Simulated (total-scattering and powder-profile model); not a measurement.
# What X-rays and neutrons weigh differently in Ti₃In

Ti₃In, cubic, space group Fm3̄m (No. 225), with a = 6.642 Å (computed by DFT). Both functions were computed from this structure, cut at Q = 25 Å⁻¹.

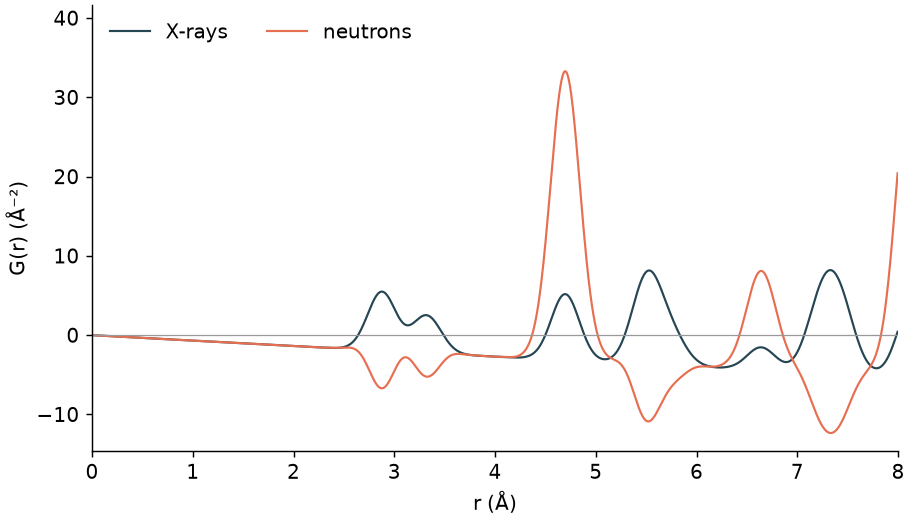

Every pair of atoms contributes at the same distance to both curves, but not with the same weight, since it counts by the product of what both atoms scatter. Ti–In pairs, nearest at 2.88 Å, have a weight of 1.30 with X-rays and −5.73 with neutrons (1 would be a pair of average scatterers). With a negative weight such pairs lower the curve where they lie. X-rays weigh atoms by their electrons (In 49 and Ti 22), neutrons by nuclear scattering lengths (In 4.1 fm and Ti −3.4 fm). The run says nothing on whether this crystal structure is the stable one.
